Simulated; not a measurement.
# CH₅NOSi: a spread of methods and bases, part 2 of 2

Gaussian basis; the settings change from run to run. The steps go on from the part before.

**8. LC-wPBE/def2-mTZVPP**

Options: atoms shaken by 0.08 Å, a grid of angular degree 47, finite nuclei.

File in.yaml:

```yaml
crystal:
  periodic: [false, false, false]
  atoms:
    - {symbol: N, position_ang: [-0.993149, 0.805816, 0.895971]}
    - {symbol: Si, position_ang: [-0.418007, -0.599094, 1.670994]}
    - {symbol: C, position_ang: [0.714065, -0.656543, -0.959210]}
    - {symbol: O, position_ang: [0.539164, -1.227334, 0.276517]}
    - {symbol: H, position_ang: [-1.580994, 1.434138, 1.679939]}
    - {symbol: H, position_ang: [-0.520946, 1.245667, 0.056373]}
    - {symbol: H, position_ang: [1.344754, 0.274089, -0.872951]}
    - {symbol: H, position_ang: [1.404962, -1.398537, -1.442223]}
    - {symbol: H, position_ang: [0.015365, -0.492618, -1.533609]}
basis:
  gaussian: {orbitals: def2-mTZVPP, final_grid: {core_spheres: 20, valence_spheres: 16, degree: 47}, nuclear_model: gaussian}
hamiltonian: {xc: {name: LC-wPBE}}
output: {forces: true}
```

The run is started by

```console
dft run in.yaml --threads 2 --pin off --events-out ev --progress --plain --max-ram 4352MiB
```

The log of the run:

```text
Functional definition: LC-wPBE
  name "LC-wPBE"
  cite "Vydrov & Scuseria, J. Chem. Phys. 125, 234109 (2006) doi:10.1063/1.2409292"
  cite "Heyd & Scuseria, J. Chem. Phys. 120, 7274 (2004) doi:10.1063/1.1668634"
  cite "Ernzerhof & Perdew, J. Chem. Phys. 109, 3313 (1998) doi:10.1063/1.476928"
  cite "Perdew, Burke & Ernzerhof, Phys. Rev. Lett. 77, 3865 (1996) doi:10.1103/PhysRevLett.77.3865"
  parent pbe
  parameter omega = 0.4/bohr
  exchange = pbe_x_sr(omega) + exact_x_lr(omega)
  correlation = pbe_c
1023 factors; their error is unknown
423 factors; integrals over basis functions are off by at most 1.8e-5 eV
mean field evaluation 1: about -12521.6811 eV, gradient 6.2e1 eV
mean field evaluation 2: about -12520.0167 eV, gradient 7.1e1 eV
mean field evaluation 4: about -12528.6251 eV, gradient 3.7e0 eV
mean field evaluation 8: about -12528.6524 eV, gradient 6.1e-2 eV
mean field evaluation 16: about -12528.6300 eV, gradient 8.7e-5 eV
mean field -12528.63000661 eV, -460.4186605324 hartree, gradient 8.7e-5 eV, S^2 0.000000; 0 other end points of the search recorded, 0 dependent functions left out
the calculation of the forces begins
reference -12528.63000661 eV, -460.4186605326 hartree; 20, 20 occupied and 99, 99 virtual orbitals, 1023 factors
Total energy: -12528.63000661 eV, -460.4186605326 hartree
Atom 0 at    -0.993149     0.805816     0.895971 Å, force    -1.326671     2.470839     2.276349 eV/Å
Atom 1 at    -0.418007    -0.599094     1.670994 Å, force     1.465707    -1.054586    -2.651939 eV/Å
Atom 2 at     0.714065    -0.656543    -0.959210 Å, force    10.417240    -1.569175     4.716886 eV/Å
Atom 3 at     0.539164    -1.227334     0.276517 Å, force    -2.306074     0.300935     3.458905 eV/Å
Atom 4 at    -1.580994     1.434138     1.679939 Å, force     2.309632    -1.703331    -3.615013 eV/Å
Atom 5 at    -0.520946     1.245667     0.056373 Å, force    -1.287582    -0.274114     1.729970 eV/Å
Atom 6 at     1.344754     0.274089    -0.872951 Å, force    -0.565926    -0.497567    -0.142451 eV/Å
Atom 7 at     1.404962    -1.398537    -1.442223 Å, force    -0.549397     0.829492    -0.274019 eV/Å
Atom 8 at     0.015365    -0.492618    -1.533609 Å, force    -8.156931     1.497508    -5.498686 eV/Å
Dipole moment:    -0.134315     0.545700    -0.152843 e Å
```

It took 3.5 s on 2 threads of Arm Neoverse V1, shared host.

Largest force 11.543 eV/Å, dipole 2.80 D.

**9. B3LYP5/aug-pcseg-2**

Options: charge +1, multiplicity 2, restricted open-shell orbitals, the search for lower states set to full.

File in.yaml:

```yaml
crystal:
  periodic: [false, false, false]
  atoms:
    - {symbol: N, position_ang: [-0.969231, 0.915643, 0.994741]}
    - {symbol: Si, position_ang: [-0.432925, -0.597463, 1.603964]}
    - {symbol: C, position_ang: [0.770244, -0.613983, -0.898204]}
    - {symbol: O, position_ang: [0.480177, -1.178671, 0.355742]}
    - {symbol: H, position_ang: [-1.559704, 1.506502, 1.559083]}
    - {symbol: H, position_ang: [-0.770037, 1.333174, 0.097816]}
    - {symbol: H, position_ang: [1.299055, 0.340276, -0.795367]}
    - {symbol: H, position_ang: [1.411983, -1.302518, -1.451007]}
    - {symbol: H, position_ang: [-0.141163, -0.449260, -1.483867]}
basis:
  gaussian: {orbitals: aug-pcseg-2}
total_charge: 1
magnetization: {spin_polarized: false, initial_magnetization: 1}
hamiltonian: {xc: {name: B3LYP5}}
scf: {lower_state_search: full}
output: {forces: true}
```

The command is unchanged.

The log of the run:

```text
Functional definition: B3LYP5
  name "B3LYP5"
  cite "Stephens, Devlin, Chabalowski & Frisch, J. Phys. Chem. 98, 11623 (1994) doi:10.1021/j100096a001"
  cite "Becke, Phys. Rev. A 38, 3098 (1988) doi:10.1103/PhysRevA.38.3098"
  cite "Lee, Yang & Parr, Phys. Rev. B 37, 785 (1988) doi:10.1103/PhysRevB.37.785"
  cite "Vosko, Wilk & Nusair, Can. J. Phys. 58, 1200 (1980) doi:10.1139/p80-159"
  parameter a0 = 0.2
  parameter ax = 0.72
  parameter ac = 0.81
  exchange = (1 - a0 - ax)*slater_x + ax*b88_x + a0*exact_x
  correlation = (1 - ac)*vwn5_c + ac*lyp_c
1232 factors; their error is unknown
mean field evaluation 1: about -12496.1148 eV, gradient 1.2e2 eV
mean field evaluation 2: about -12373.7156 eV, gradient 2.4e2 eV
mean field evaluation 4: about -12522.1702 eV, gradient 3.3e1 eV
mean field evaluation 8: about -12524.2371 eV, gradient 1.6e0 eV
mean field evaluation 16: about -12524.2713 eV, gradient 5.1e-3 eV
mean field evaluation 32: about -12491.7089 eV, gradient 7.5e1 eV
mean field evaluation 64: about -12322.4663 eV, gradient 1.6e2 eV
mean field evaluation 96: about -12524.2713 eV, gradient 4.1e-5 eV
mean field evaluation 128: about -12524.2448 eV, gradient 1.3e-1 eV
mean field evaluation 160: about -12524.2713 eV, gradient 5.8e-4 eV
mean field -12524.27125462 eV, -460.2584793514 hartree, gradient 2.0e-5 eV, S^2 0.750000; 8 other end points of the search recorded, 0 dependent functions left out
the calculation of the forces begins
reference -12524.27152164 eV, -460.2584891642 hartree; 20, 19 occupied and 283, 284 virtual orbitals, 1232 factors
Total energy: -12524.27152164 eV, -460.2584891642 hartree
Atom 0 at    -0.969231     0.915643     0.994741 Å, force    -0.461024    -1.008208     2.127393 eV/Å
Atom 1 at    -0.432925    -0.597463     1.603964 Å, force     1.276554     1.436805    -4.321472 eV/Å
Atom 2 at     0.770244    -0.613983    -0.898204 Å, force     0.316830     0.755335    -1.527626 eV/Å
Atom 3 at     0.480177    -1.178671     0.355742 Å, force    -1.195121    -0.771273     3.385779 eV/Å
Atom 4 at    -1.559704     1.506502     1.559083 Å, force    -0.137874     0.201853     0.054889 eV/Å
Atom 5 at    -0.770037     1.333174     0.097816 Å, force     0.277987    -0.326123    -0.211038 eV/Å
Atom 6 at     1.299055     0.340276    -0.795367 Å, force    -0.040986    -0.159366     0.108532 eV/Å
Atom 7 at     1.411983    -1.302518    -1.451007 Å, force    -0.095087    -0.024702     0.227330 eV/Å
Atom 8 at    -0.141163    -0.449260    -1.483867 Å, force     0.058721    -0.104321     0.156213 eV/Å
Dipole moment:    -0.381013     0.308180     0.446339 e Å
```

It took 79 s on 2 threads of Arm Neoverse V1, shared host; peak memory 1.4 GiB.

Largest force 4.730 eV/Å.

**10. wB97/x2c-TZVPPall**

This run has unrestricted orbitals, relativity set to scalar, the search for lower states set to light.

Edit in.yaml of step 9 so:

```diff
@@ -13,7 +13,5 @@
 basis:
-  gaussian: {orbitals: aug-pcseg-2}
-total_charge: 1
-magnetization: {spin_polarized: false, initial_magnetization: 1}
-hamiltonian: {xc: {name: B3LYP5}}
-scf: {lower_state_search: full}
-output: {forces: true}
+  gaussian: {orbitals: x2c-TZVPPall}
+magnetization: {spin_polarized: true, initial_magnetization: 0}
+hamiltonian: {xc: {name: wB97}, pseudopotentials: {relativity: scalar}}
+scf: {lower_state_search: light}
```

Same command.

The log of the run:

```text
Functional definition: wB97
  name "wB97"
  cite "Chai & Head-Gordon, J. Chem. Phys. 128, 084106 (2008) doi:10.1063/1.2834918"
  cite "Becke, J. Chem. Phys. 107, 8554 (1997) doi:10.1063/1.475007"
  parameter omega = 0.4/bohr
  parameter cx1 = 1.13116
  parameter cx2 = -2.74915
  parameter cx3 = 12.0900
  parameter cx4 = -5.71642
  parameter css1 = -2.55352
  parameter css2 = 11.8926
  parameter css3 = -26.9452
  parameter css4 = 17.0927
  parameter cos1 = 3.99051
  parameter cos2 = -17.0066
  parameter cos3 = 1.07292
  parameter cos4 = 8.88211
  # The coefficients of nought are those of the uniform gas.
  exchange = spin_sum(e_x_unif_sr(omega)*poly(b97_u_x, 1, cx1, cx2, cx3, cx4)) + exact_x_lr(omega)
  correlation = spin_sum(e_c_pw_same_spin*poly(b97_u_same, 1, css1, css2, css3, css4))
      + integral(e_c_pw_opposite_spin*poly(b97_u_opposite, 1, cos1, cos2, cos3, cos4))
1083 factors; their error is unknown
347 factors; integrals over basis functions are off by at most 2.0e-5 eV
mean field evaluation 1: about -12547.6881 eV, gradient 4.3e1 eV
mean field evaluation 2: about -12547.7721 eV, gradient 4.4e1 eV
mean field evaluation 4: about -12554.4723 eV, gradient 2.2e0 eV
mean field evaluation 8: about -12554.4943 eV, gradient 4.2e-2 eV
mean field evaluation 16: about -12554.4667 eV, gradient 4.5e-5 eV
mean field -12554.46666741 eV, -461.3681403042 hartree, gradient 4.4e-5 eV, S^2 0.000000; 0 other end points of the search recorded, 0 dependent functions left out
reference -12554.46665789 eV, -461.3681399543 hartree; 20, 20 occupied and 185, 185 virtual orbitals, 1083 factors
Total energy: -12554.46665789 eV, -461.3681399543 hartree
Relativity: scalar
```

Run time: 14 s. Hardware: 2 threads of Arm Neoverse V1, shared host; peak memory 0.45 GiB.

⟨S²⟩ 0.000.

**11. All runs side by side**

| level | charge | multiplicity | geometry | functions | energy (eV) | time |
| --- | --- | --- | --- | --- | --- | --- |
| wB97M-V/x2c-TZVPPall | 0 | 1 | shaken | 205 | -12551.432 | 13 s |
| BLYP/def2-TZVP | 0 | 1 | shaken | 160 | -12529.551 | 2.4 s |
| HSE06/cc-pVDZ | 0 | 1 | shaken | 85 | -12523.049 | 1 s |
| HSE06/STO-3G | 0 | 1 | relaxed | 29 | -12372.300 | 0.8 s |
| PBE0/def2-mTZVPP | 0 | 1 | relaxed | 119 | -12527.273 | 1.1 s |
| LC-wPBE/aug-pcseg-2 | 0 | 1 | shaken | 303 | -12529.593 | 10 s |
| LC-wPBE/def2-mTZVPP | 0 | 1 | shaken | 119 | -12528.630 | 3.5 s |
| B3LYP5/aug-pcseg-2 | 1 | 2 | relaxed | 303 | -12524.272 | 79 s |
| wB97/x2c-TZVPPall | 0 | 1 | relaxed | 205 | -12554.467 | 14 s |

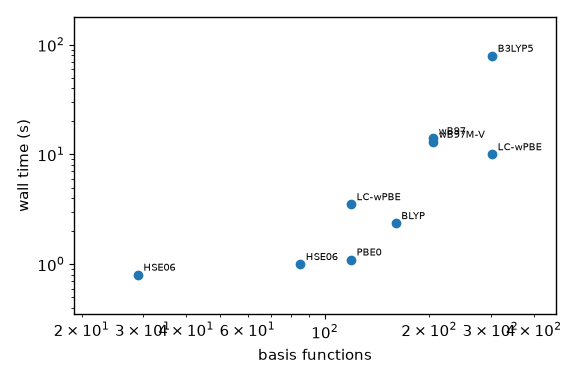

Wall time against the number of basis functions (shared host).

**12. Summary of results**

This closing draws on all 2 parts.

| quantity | value |
| --- | --- |
| runs | 9 |
| quickest | HSE06/STO-3G, 0.8 s |
| slowest | B3LYP5/aug-pcseg-2, 79 s |
| spread of total energies, same state and geometry | 182.2 eV |

**Reading.** Run time spans a factor of 99, from HSE06/STO-3G to B3LYP5/aug-pcseg-2. The jobs differ in tasks and options as well as level. Total energies at one charge and spin differ by 182 eV between levels, so only differences within one level mean anything. Some of these runs are scalar-relativistic and others not, which shifts the totals of all-electron atoms past neon by eV; core potentials, where a basis has them, take the core out of the total altogether. At the PBE0-D4/def2-TZVP geometry and in the same state, runs without warnings or point charges leave forces up to 1.71 eV/Å (HSE06/STO-3G), against 14.9 eV/Å where the atoms were moved.
